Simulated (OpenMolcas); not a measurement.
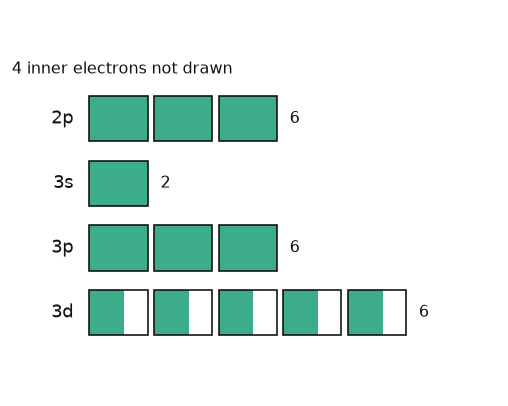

The outer shells of the leading configuration of the lowest level: a box for each of the 2l + 1 orbitals, shaded by the share of the shell that is filled, with the electron count at the right.

# Multiconfigurational calculation for Fe²⁺ (part 1 of 2)

Fe²⁺, among 2 point charges of −3 e at 2 Å, linear (D∞h), whose field is part of the energies. Computed at this level: state-averaged CASSCF, active space 6 electrons in the shell 3d, basis ANO-RCC-VDZP, DKH2 scalar Hamiltonian, spin-orbit coupling by RASSI with atomic mean-field integrals (OpenMolcas).

The program's output (extracts):
```
--- SEWARD ---
Basis set label: FE.ANO-RCC...5S4P2D1F.

      Electronic valence basis set:
      ------------------
      Associated Effective Charge  26.000000 au
      Associated Actual Charge     26.000000 au
      Nuclear Model: Point charge

      Shell  nPrim  nBasis  Cartesian Spherical Contaminant
         s      21       5        X
         p      15       4        X
         d      10       2                 X
         f       6       1                 X
                  Relativistic Douglas-Kroll-Hess integrals:
                    - DKH order of Hamiltonian: 2
                    - DKH order of Properties : 0
                  Atomic mean-field integrals
--- RASSCF ---
Wave function specifications:
      -----------------------------

      Number of closed shell electrons          18
      Number of electrons in active shells       6
      Max number of holes in RAS1 space          0
      Max nr of electrons in RAS3 space          0
      Number of inactive orbitals                9
      Number of active orbitals                  5
      Number of secondary orbitals              20
      Spin quantum number                      2.0
      State symmetry                             1
Orbital specifications:
      -----------------------

      Symmetry species                           1   2
                                                ag  au
      Frozen orbitals                            0   0
      Inactive orbitals                          3   6
      Active orbitals                            5   0
      RAS1 orbitals                              0   0
      RAS2 orbitals                              5   0
      RAS3 orbitals                              0   0
      Secondary orbitals                         7  13
      Deleted orbitals                           0   0
      Number of basis functions                 15  19
      Number of CSFs                             5
      Number of root(s) required                 5
      Iter CI   SX   CI       RASSCF       Energy    max ROT     max BLB   max BLB  Level Ln srch  Step   QN
          iter iter root      energy       change     param      element    value   shift minimum  type update
 Nr of preliminary CI iterations:   1
      Total energies have been shifted. Add                -1000.00 au
        1   1    7    0  -273.65309940    0.00E+00  -1.27E-01*   6  13 1  2.62E-01*  0.20   0.00    SX    NO
        2   1    7    0  -273.72023696   -6.71E-02*  1.02E-01*   5  11 2  1.43E-01*  0.33   0.00    SX    NO
        3   1    7    0  -273.73539791   -1.52E-02*  3.27E-02    6  12 2 -9.31E-02*  0.20   0.00    SX    NO
        4   1    7    0  -273.74010110   -4.70E-03*  4.60E-02    5  11 2  5.86E-02*  0.27   0.00    SX    NO
        5   1    7    0  -273.74235420   -2.25E-03* -9.16E-03    6  12 2 -4.88E-02*  0.21   0.62    QN   YES
        6   1    6    0  -273.74419483   -1.84E-03*  1.13E-02    6  12 2 -6.09E-03*  0.23   1.14    QN   YES
        7   1    6    0  -273.74439574   -2.01E-04*  9.56E-03    6   9 1  3.53E-03*  0.23   1.87    LS   YES
        8   1    6    0  -273.74445061   -5.49E-05* -3.85E-03    6  12 2  4.81E-03*  0.23   1.02    QN   YES
        9   1    6    0  -273.74447396   -2.34E-05* -8.92E-04    6  12 2  1.03E-03*  0.23   1.24    QN   YES
       10   1    5    0  -273.74447496   -9.95E-07*  2.75E-05    8  15 1  3.82E-05   0.22   1.01    QN   YES
       11   1    4    0  -273.74447496   -4.05E-09   1.02E-05    4  11 1  1.20E-05   0.22   1.34    QN   YES
      Convergence after 11 iterations
       12   1    4    0  -273.74447496   -3.09E-10   1.02E-05    6  13 1  5.76E-07   0.22   1.34    QN   YES
      Natural orbitals and occupation numbers for root  1
      sym 1:   2.000000   1.000000   1.000000   1.000000   1.000000
      Natural orbitals and occupation numbers for root  2
      sym 1:   1.000000   1.000000   1.000000   1.000000   2.000000
      Natural orbitals and occupation numbers for root  3
      sym 1:   1.000000   1.000000   2.000000   1.000000   1.000000
::    RASSCF root number  1 Total energy:  -1273.78112351
::    RASSCF root number  2 Total energy:  -1273.78112351
::    RASSCF root number  3 Total energy:  -1273.72355182
::    RASSCF root number  4 Total energy:  -1273.71828799
::    RASSCF root number  5 Total energy:  -1273.71828799
--- RASSCF ---
Wave function specifications:
      -----------------------------

      Number of closed shell electrons          18
      Number of electrons in active shells       6
      Max number of holes in RAS1 space          0
      Max nr of electrons in RAS3 space          0
      Number of inactive orbitals                9
      Number of active orbitals                  5
      Number of secondary orbitals              20
      Spin quantum number                      1.0
      State symmetry                             1
Orbital specifications:
      -----------------------

      Symmetry species                           1   2
                                                ag  au
      Frozen orbitals                            0   0
      Inactive orbitals                          3   6
      Active orbitals                            5   0
      RAS1 orbitals                              0   0
      RAS2 orbitals                              5   0
      RAS3 orbitals                              0   0
      Secondary orbitals                         7  13
      Deleted orbitals                           0   0
      Number of basis functions                 15  19
      Number of CSFs                            45
      Number of root(s) required                45
      Iter CI   SX   CI       RASSCF       Energy    max ROT     max BLB   max BLB  Level Ln srch  Step   QN
          iter iter root      energy       change     param      element    value   shift minimum  type update
 Nr of preliminary CI iterations:   1
      Total energies have been shifted. Add                -1000.00 au
        1   1    8    0  -273.59358235    0.00E+00  -1.65E-02    5  12 1 -2.20E-02*  0.20   0.00    SX    NO
        2   1    8    0  -273.59414682   -5.64E-04*  7.28E-03    6  12 2 -2.45E-02*  0.18   0.00    SX    NO
        3   1    8    0  -273.59427217   -1.25E-04*  8.28E-03    5  10 2  1.48E-02*  0.20   0.00    SX    NO
        4   1    8    0  -273.59434909   -7.69E-05*  5.05E-03    6  12 2 -1.36E-02*  0.18   0.00    SX    NO
        5   1    8    0  -273.59439574   -4.67E-05*  2.27E-03    5  10 2  1.08E-02*  0.19   0.55    LS   YES
        6   1    7    0  -273.59449924   -1.04E-04*  6.36E-04    6   9 1  4.11E-04*  0.19   1.01    QN   YES
        7   1    6    0  -273.59450005   -8.03E-07*  7.86E-04    6   9 1  2.20E-04*  0.19   2.24    LS   YES
        8   1    5    0  -273.59450040   -3.54E-07*  6.52E-05    5  12 1  1.57E-04*  0.19   1.00    QN   YES
        9   1    4    0  -273.59450044   -3.62E-08*  1.37E-05    4  11 2  2.29E-05   0.19   1.14    QN   YES
       10   1    4    0  -273.59450044   -1.12E-09   1.22E-06    4  11 2  5.15E-06   0.19   1.09    QN   YES
      Convergence after 10 iterations
       11   1    4    0  -273.59450044   -1.86E-11   1.22E-06    8  15 1 -3.31E-07   0.19   1.09    QN   YES
      Natural orbitals and occupation numbers for root  1
      sym 1:   1.632305   1.065720   1.065720   0.603948   1.632305
      Natural orbitals and occupation numbers for root  2
      sym 1:   1.006739   1.006739   0.993835   1.017394   1.975294
      Natural orbitals and occupation numbers for root  3
      sym 1:   1.975294   1.006739   1.006739   1.017394   0.993835
::    RASSCF root number  1 Total energy:  -1273.67594119
::    RASSCF root number  2 Total energy:  -1273.67573245
::    RASSCF root number  3 Total energy:  -1273.67573245
::    RASSCF root number  4 Total energy:  -1273.67417269
::    RASSCF root number  5 Total energy:  -1273.67417269
::    RASSCF root number  6 Total energy:  -1273.67272490
::    RASSCF root number  7 Total energy:  -1273.67272490
::    RASSCF root number  8 Total energy:  -1273.66578940
::    RASSCF root number  9 Total energy:  -1273.66578940
::    RASSCF root number 10 Total energy:  -1273.65530793
::    RASSCF root number 11 Total energy:  -1273.65530793
::    RASSCF root number 12 Total energy:  -1273.65051423
::    RASSCF root number 13 Total energy:  -1273.65050642
::    RASSCF root number 14 Total energy:  -1273.65050642
::    RASSCF root number 15 Total energy:  -1273.64692822
::    RASSCF root number 16 Total energy:  -1273.64692822
::    RASSCF root number 17 Total energy:  -1273.63756332
::    RASSCF root number 18 Total energy:  -1273.63756332
::    RASSCF root number 19 Total energy:  -1273.63661549
::    RASSCF root number 20 Total energy:  -1273.62448171
::    RASSCF root number 21 Total energy:  -1273.62448171
::    RASSCF root number 22 Total energy:  -1273.62030907
::    RASSCF root number 23 Total energy:  -1273.62030907
::    RASSCF root number 24 Total energy:  -1273.61360232
::    RASSCF root number 25 Total energy:  -1273.61118301
::    RASSCF root number 26 Total energy:  -1273.61118301
::    RASSCF root number 27 Total energy:  -1273.61001262
::    RASSCF root number 28 Total energy:  -1273.61001262
::    RASSCF root number 29 Total energy:  -1273.59954637
::    RASSCF root number 30 Total energy:  -1273.59954637
--- RASSCF ---
Wave function specifications:
      -----------------------------

      Number of closed shell electrons          18
      Number of electrons in active shells       6
      Max number of holes in RAS1 space          0
      Max nr of electrons in RAS3 space          0
      Number of inactive orbitals                9
      Number of active orbitals                  5
      Number of secondary orbitals              20
      Spin quantum number                      0.0
      State symmetry                             1
Orbital specifications:
      -----------------------

      Symmetry species                           1   2
                                                ag  au
      Frozen orbitals                            0   0
      Inactive orbitals                          3   6
      Active orbitals                            5   0
      RAS1 orbitals                              0   0
      RAS2 orbitals                              5   0
      RAS3 orbitals                              0   0
      Secondary orbitals                         7  13
      Deleted orbitals                           0   0
      Number of basis functions                 15  19
      Number of CSFs                            50
      Number of root(s) required                50
      Iter CI   SX   CI       RASSCF       Energy    max ROT     max BLB   max BLB  Level Ln srch  Step   QN
          iter iter root      energy       change     param      element    value   shift minimum  type update
 Nr of preliminary CI iterations:   1
      Total energies have been shifted. Add                -1000.00 au
        1   1    7    0  -273.51996595    0.00E+00  -7.30E-03    5  12 1 -1.08E-02*  0.18   0.00    SX    NO
        2   1    7    0  -273.52009531   -1.29E-04*  3.84E-03    6  12 2 -1.23E-02*  0.17   0.00    SX    NO
        3   1    8    0  -273.52012358   -2.83E-05*  3.87E-03    6  12 2  7.93E-03*  0.18   0.00    SX    NO
        4   1    7    0  -273.52014184   -1.83E-05*  2.84E-03    6  12 2 -7.42E-03*  0.17   0.00    SX    NO
        5   1    7    0  -273.52015404   -1.22E-05*  1.30E-03    6  12 2  6.14E-03*  0.18   0.54    LS   YES
        6   1    5    0  -273.52018777   -3.37E-05*  2.03E-04    6   9 1  1.32E-04*  0.17   1.01    QN   YES
        7   1    5    0  -273.52018788   -1.03E-07*  2.26E-04    6   9 1  6.76E-05   0.17   2.12    LS   YES
        8   1    5    0  -273.52018792   -3.96E-08*  2.15E-05    5  12 1  5.06E-05   0.17   1.00    QN   YES
        9   1    4    0  -273.52018792   -4.05E-09  -5.10E-06    5  12 1  7.68E-06   0.17   1.17    QN   YES
      Convergence after  9 iterations
       10   1    4    0  -273.52018792   -1.63E-10  -5.10E-06    6  12 2  1.28E-06   0.17   1.17    QN   YES
      Natural orbitals and occupation numbers for root  1
      sym 1:   0.969987   0.499229   1.815585   1.037286   1.677913
      Natural orbitals and occupation numbers for root  2
      sym 1:   1.037286   0.499229   0.969987   1.815585   1.677913
      Natural orbitals and occupation numbers for root  3
      sym 1:   0.707986   0.707986   1.222672   1.680678   1.680678
::    RASSCF root number  1 Total energy:  -1273.63474856
::    RASSCF root number  2 Total energy:  -1273.63474856
::    RASSCF root number  3 Total energy:  -1273.63466901
::    RASSCF root number  4 Total energy:  -1273.62777622
::    RASSCF root number  5 Total energy:  -1273.62777622
::    RASSCF root number  6 Total energy:  -1273.61459531
::    RASSCF root number  7 Total energy:  -1273.61459531
::    RASSCF root number  8 Total energy:  -1273.61431836
::    RASSCF root number  9 Total energy:  -1273.61431836
::    RASSCF root number 10 Total energy:  -1273.61236900
::    RASSCF root number 11 Total energy:  -1273.60368755
::    RASSCF root number 12 Total energy:  -1273.60368755
::    RASSCF root number 13 Total energy:  -1273.60065391
::    RASSCF root number 14 Total energy:  -1273.60065391
::    RASSCF root number 15 Total energy:  -1273.59269629
::    RASSCF root number 16 Total energy:  -1273.59269629
::    RASSCF root number 17 Total energy:  -1273.57787439
::    RASSCF root number 18 Total energy:  -1273.57787439
::    RASSCF root number 19 Total energy:  -1273.57532605
::    RASSCF root number 20 Total energy:  -1273.57532605
::    RASSCF root number 21 Total energy:  -1273.57188323
::    RASSCF root number 22 Total energy:  -1273.57188323
::    RASSCF root number 23 Total energy:  -1273.56702801
::    RASSCF root number 24 Total energy:  -1273.56434973
::    RASSCF root number 25 Total energy:  -1273.56434973
::    RASSCF root number 26 Total energy:  -1273.56083047
::    RASSCF root number 27 Total energy:  -1273.56083047
::    RASSCF root number 28 Total energy:  -1273.55690772
::    RASSCF root number 29 Total energy:  -1273.54261443
::    RASSCF root number 30 Total energy:  -1273.53432915
```

(Continued in part 2.) Outcome of the run: converged.

Run time: the OpenMolcas run behind this took 30 s on one thread (processor not recorded).
